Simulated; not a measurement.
# Atoms in IrP₂

IrP₂, monoclinic, space group P2₁/c (No. 14), with a = 5.736 Å, b = 5.784 Å, c = 5.848 Å and β = 111.5°. The picture shows the structure after relaxing cell and atoms with PBEsol.

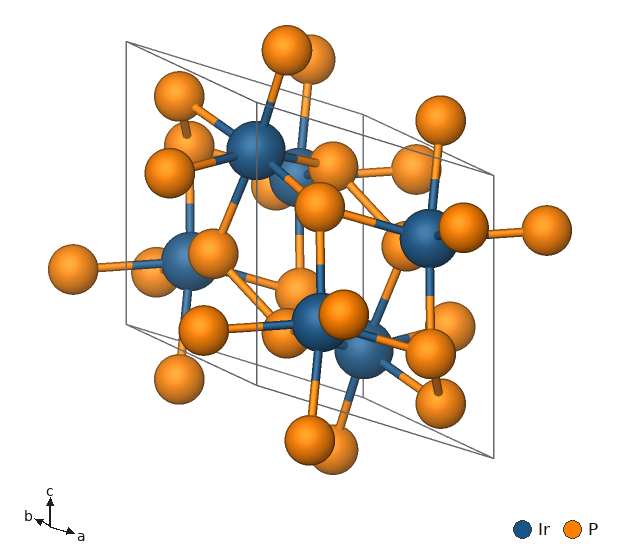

Thin lines mark the conventional cell. Atoms beyond the cell are drawn where they complete the neighbours of those inside.

Each Ir has six P neighbours, 2.32–2.40 Å away, at the corners of a distorted octahedron. The IrP₆ octahedra share edges and corners with one another. Each P is bound to three Ir and one P. The bonds link all atoms into one three-dimensional net.

With 4 formula units in a cell of 180.5 Å³ the density is 9.35 g/cm³. The run says nothing on whether this crystal structure is the stable one.

The run (cell relaxation, PBEsol, P2Ir, 12 atoms, k-mesh 5×5×5, cutoff 420 eV) took 29 s on 4 threads of Arm Neoverse V2, shared host.
